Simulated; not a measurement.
# HfSn₂: valence photoemission at four photon energies

HfSn₂, hexagonal, space group P6₂22 (No. 180), with a = 5.499 Å and c = 7.643 Å. An LDA calculation by the program (a plane-wave cutoff of 420 eV and 6 × 6 × 6 k-points); the density of states was taken on 12 × 12 × 6 k-points. Each shell's density of states is weighted with its atomic cross section and its angular factor (unpolarised light, analyser at 90°) and broadened (Gaussian of 0.6 eV, Lorentzian of 0.05 eV growing by 0.03 eV per eV of depth).

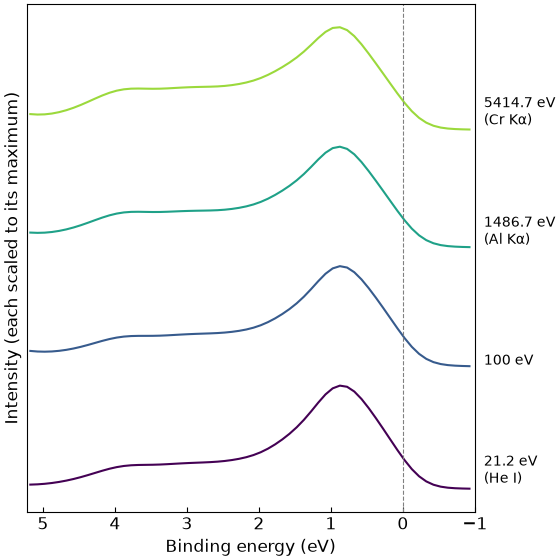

Shares of the plotted intensity:

```
    photon energy  Hf 5d (%)  Sn 5p (%)  Sn 5s (%)  Hf 4f (%)
   21.2 eV (He I)         78         22          0          0
           100 eV         60         15          9          9
1486.7 eV (Al Kα)         51         29          7          8
5414.7 eV (Cr Kα)         44         36         14          1
```

The strongest peak in the plot stays near 0.9 eV at every photon energy. Sn 5p gives 22 % of the plotted intensity at 21.2 eV and 36 % at 5414.7 eV. Other strong lines lie outside the plot: Hf 4f at 12.2 eV (with 100, 1486.7 and 5414.7 eV photons) and Sn 4d at 21.0 eV (with 100, 1486.7 and 5414.7 eV photons). Measured levels of such inner shells lie deeper. Spin–orbit coupling, left out here, splits the Hf 4f and Sn 4d lines. With the lifetime broadening chosen here, their tails reach into the plot and count in the shares. Deeper filled states (mostly Sn 5s, near 8.1 eV) aren't shown.

Measured spectra hold satellites and a background too, and their peaks are shifted by self-energy effects. Spin–orbit coupling is left out; it splits the Hf 4f level in two, over 1 eV apart. LDA also puts this level too high. Whether HfSn₂ takes this structure at room conditions isn't tested here.

The run (SCF, states at listed k-points, bands and DOS, LDA, HfSn2, 9 atoms, k-mesh 6×6×6, cutoff 420 eV, dense mesh 12×12×6) took 67 s on 4 threads of Intel Xeon Platinum 8488C (Sapphire Rapids), shared host.
